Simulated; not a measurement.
Single-point calculation, with input and output: Cu

- system: Cu (I4/mmm, 1 atom in the cell)
- method: DFT PBEsol, scalar-relativistic, plane waves, PAW, no spin polarisation

The structure derives from a Materials Project entry. It belongs to a series of runs on one base structure; here: functional: PBEsol. Figures and captions count atoms from 1; the log counts them from 0 in places.

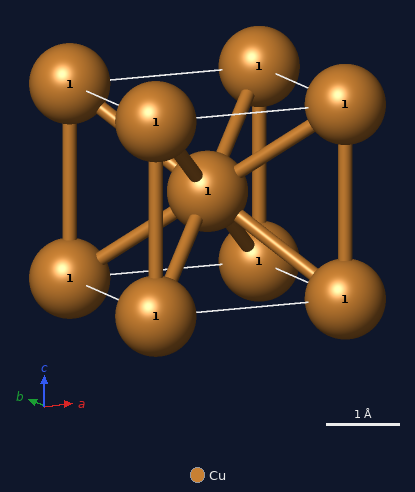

The structure as given in the input (ball-and-stick view of the cell 2 times as large as that of the calculation, set on its symmetry axes, seen slightly off an axis; atoms are numbered from 1 in the order of the input). An atom can appear more than once, as a periodic image.

**Input**
```yaml
crystal:
  lattice:
    - [-1.44279332, 1.44279332, 1.37608145]
    - [1.44279332, -1.44279332, 1.37608145]
    - [1.44279332, 1.44279332, -1.37608145]
  atoms:
    - { symbol: Cu, position: [0.0, 0.0, 0.0] }
basis:
  ecutwfc: 420
kpoints:
  mp_grid: { grid: [20, 20, 20] }
hamiltonian:
  xc: pbesol
scf:
  occupations: { method: gaussian, width: 0.1 }
output:
  forces: true
  stress: true
  eigenvalues: true
```

Run on 1 thread of Intel Xeon @ 2.50GHz (Skylake/Cascade Lake), 16 GiB of memory available, shared host.

Launched with:
```bash
dft run input.yaml --threads 1 --pin off --max-ram 2560MiB --backend cpu --events-out ev --progress --plain --runs-dir out
```

**The program's output**
```
Engine: dft, x86_64-unknown-linux-gnu
Pseudopotentials: kind: paw
Pseudopotential: Cu, paw, valence charge 19, recommended cutoff 420 eV (normal), Cu.paw
Functional definition: PBEsol
  exchange = pbesol_x
  correlation = pbesol_c
Crystal: 1 atoms, lattice volume = 11.458 Å³
Basis set: ecut = 420 eV, 225 PW (Γ), exchange–correlation on 36×36×36 points (8 copies of the dense FFT grid, shifted against one another)
Bands: 14, of which v1, the nominal top of the filled ones, is band 10 counted from 1 (9 counted from 0)
Symmetry: 16 space group operations
Space group: I4/mmm (ITA 139), of the structure as read, at distance tolerance 2.3e-5 Å
k-points: 641 of 8000
Non-local potential: Cu, projectors of the file, l = 0: 3, l = 1: 2, l = 2: 3, l = 3: 1
PAW form: soft (Blöchl's): semilocal exchange-correlation on the pseudo side does not see the compensation charge
PAW frozen core: Cu, regenerated for the run's functional, and the local potential with it (the file was generated under x = pbe(κ = 0.804, μ = 0.2195149727645171), c = pbe(β = 0.06672455060314922))
PAW one-centre angular grid: Cu, 590 points (default); XC on 64 Gauss nodes
Initial density: superposition of atomic densities (neutral atoms: chi_scale 0, normalization atom), corrected by the library's trained network
Initial wavefunctions: pseudopotential atomic-orbital guess
Functional: x = pbesol(κ = 0.804, μ = 0.12345679012345678), c = pbesol(β = 0.046)
SCF iter   1: F=—  HF=-6588.739666 eV  |F-HF|=—  |Δ(HF+E_count)|=         —  Δρ=2.20e-2  dr2=2.88e-2  ethr=1.77e-3  ⟨swp⟩=5.4  Hψ=44940  notcnv=0
preconditioner: auto → none  [metal: Δε(μ)=0.038 eV  Ē_g=17.459 eV  σ=0.100 eV  W_gap=0.21  n_scr=0 (ndim 8)  ℏωp=36.4 eV  f_vac=0.000  D(μ)=0.42/eV (n_scr^D=0)]
SCF iter   2: F=—  HF=-6588.733050 eV  |F-HF|=—  |Δ(HF+E_count)|=   6.62e-3  Δρ=9.27e-4  dr2=3.34e-5  ethr=1.51e-4  ⟨swp⟩=2.9  Hψ=19436  notcnv=0  defer=251
SCF iter   3: F=—  HF=-6588.733050 eV  |F-HF|=—  |Δ(HF+E_count)|=   2.40e-7  Δρ=1.06e-3  dr2=5.25e-5  ethr=1.76e-7  ⟨swp⟩=2.0  Hψ=14843  notcnv=0  defer=251
SCF iter   4: F=—  HF=-6588.733082 eV  |F-HF|=—  |Δ(HF+E_count)|=   3.20e-5  Δρ=1.04e-4  dr2=5.03e-7  ethr=1.76e-7  ⟨swp⟩=1.0  Hψ=8711  notcnv=0  defer=251
iter 5 did not close the SCF: its close was put off for the readings that it lacked (scf_convergence_deferred on its scf_iter line)
SCF iter   5: F=-6588.733082 eV  HF=-6588.733082 eV  |F-HF|=6.58e-10  |Δ(HF+E_count)|=   1.97e-8  Δρ=5.27e-6  dr2=1.44e-9  ethr=2.65e-9  ⟨swp⟩=1.5  Hψ=10738  notcnv=0  defer=251
SCF iter   6: F=-6588.733082 eV  HF=-6588.733082 eV  |F-HF|=0.00e0  |Δ(HF+E_count)|=   1.35e-9  Δρ=1.85e-7  dr2=1.18e-12  ethr=7.56e-12  ⟨swp⟩=3.1  Hψ=29495  notcnv=0
SCF 1 converged in 6 iterations: F = -6588.733082 eV  dr2 = 1.18e-12
  greatest PAW one-centre occupation: 1.000 electrons in one spin orbital (limit 2), on the Cu atom at site 0 (counted from 0), in its partial waves of l = 0
```

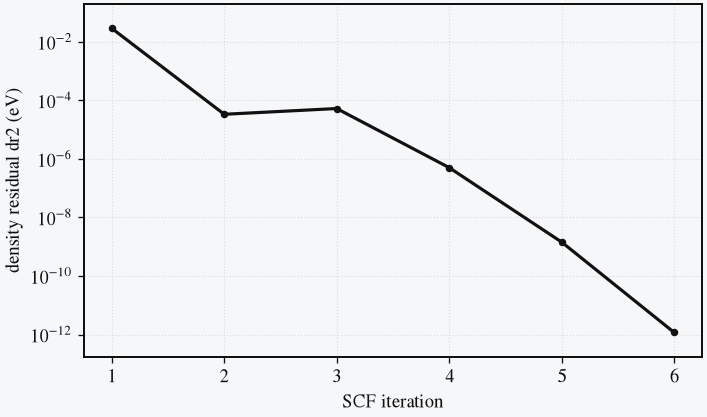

Convergence of the self-consistent field: density residual dr2 against the SCF iteration. The residual falls almost steadily, with no more than small rises.

```
SCF converged after 6 iterations
Free energy (F): -6588.733082 eV
Harris-Foulkes:  -6588.733082 eV  (|F-HF|=0.00e0)
Internal energy: -6588.730894 eV  (E = F + TS)
E sigma→0 (E₀):  -6588.731988 eV
Entropy (-TS):   -0.002188 eV (-2.188 meV/atom)
Fermi energy:    17.251171 eV
--- Per-component energies (eV) ---
  E_band       = -350.322871
  E_kinetic    = 300.466495
  E_local      = -3993.437354  (includes V_loc(G=0)·N_el)
  E_nonlocal   = 391.317559
  E_hartree    = 1757.953932
  E_xc         = -89.264780
  E_vxc        = -115.707426  (∫ρ·V_xc dr)
  E_paw        = -1626.038551  (= ΣΔE_a)
  E_vpaw       = -448.870322  (= ΣTr[D̂ρ^β])
  E_aug_tail   = 0.000255  (compensation charges beyond the density's cutoff)
  E_ewald      = -3329.934651
  E_core_change = 0.206202  (= ΣΔE_core)
  E_smearing   = -0.002188  (= −TS)
  E_closure    = -0.000000  (closes the sum)
  Σ components = -6588.733082   (vs F -6588.733082, Δ=0.00e0)
--- Forces (eV/Å), atoms counted from 1 ---
  atom   1  Cu     0.00000000     0.00000000     0.00000000
  max |Σ_I F_I| component: 1.60e-31 eV/Å
--- Stress (GPa, compression-positive) ---
       -1.239767       0.000000       0.000000
        0.000000      -1.239767       0.000000
        0.000000      -0.000000      -1.793342
  P = ⅓ Tr σ = -1.4243 GPa (-14.243 kbar)
--- Band table (eV; the first three rows and the last of 641) ---
  k-point 0: bands = ["-95.0904", "-52.5463", "-52.5407", "-52.5407", "7.5688", "13.9361", "14.1348", "14.1348", "15.0267", "15.2401", "42.0931", "42.0931", "43.3523", "45.8397"]
  k-point 1: bands = ["-95.0900", "-52.5473", "-52.5439", "-52.5406", "7.6644", "13.9379", "14.1180", "14.1725", "15.0073", "15.2382", "40.7616", "42.0513", "43.1006", "44.7932"]
  k-point 2: bands = ["-95.0887", "-52.5529", "-52.5503", "-52.5404", "7.9487", "13.9399", "14.0694", "14.2834", "14.9567", "15.2331", "38.2674", "41.6488", "42.5338", "43.8211"]
  k-point 640: bands = ["-95.0589", "-52.6401", "-52.6401", "-52.6338", "12.4157", "12.4621", "15.7198", "15.7198", "15.7713", "24.8865", "24.8865", "26.7266", "30.6035", "31.2201"]
```

**Key numbers**

| quantity | value |
| --- | --- |
| outcome | converged |
| space group (tolerance 0.01 Å) | I4/mmm (139) |
| electrons treated | 19 |
| free energy | −6588.7331 eV |
| Fermi energy | 17.251 eV |
| gap on the k-point mesh | none (metallic) |
| pressure | −1.42 GPa |
| largest force (length of the vector) | under 0.001 eV/Å |
| wall time | 6.5 s |
| peak memory | 0.44 GiB |
